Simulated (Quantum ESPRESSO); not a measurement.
# Bands of Tl along high-symmetry lines

Tl (space group P6₃/mmc, No. 194), with a = 3.456 Å and c = 5.525 Å. The plot shows bands calculated in Quantum ESPRESSO with the LDA functional (a plane-wave cutoff of 544 eV and 12 × 12 × 8 k-points). Dots are the computed points. Zero is the Fermi level.

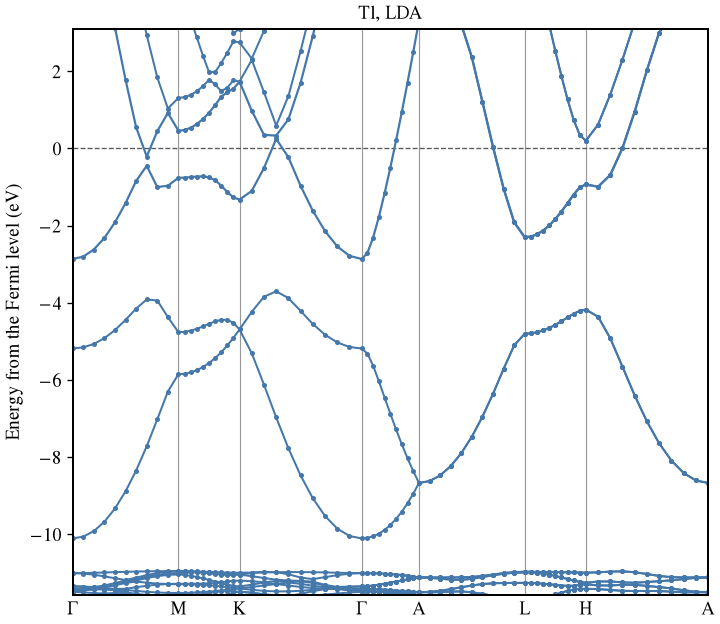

Two bands cross the Fermi level on these lines, so there is no gap. The lowest of them runs from −2.87 eV at Γ to 3.44 eV between A and L (about 30 % of the way from A). Another, higher up, runs from −2.31 eV at L to 8.06 eV between Γ and A (about 40 % of the way from Γ). The run leaves out spin–orbit coupling, which for Tl splits and shifts bands noticeably.

Measured cost of this study's runs, whether or not they are used above (Quantum ESPRESSO's pw.x, LDA, Tl, 2 atoms, cutoff 544.2 eV), all on 2 MPI ranks of Arm Neoverse V1, shared host:

| run | k-mesh | wall time |
| --- | --- | --- |
| SCF | 12×12×8 | 29 s |
| bands at fixed density | – | 36 s |

Each time is that of one step. Some steps read the files of earlier runs, which need not all be listed here.

[This study's Quantum ESPRESSO runs used version 7.5.]
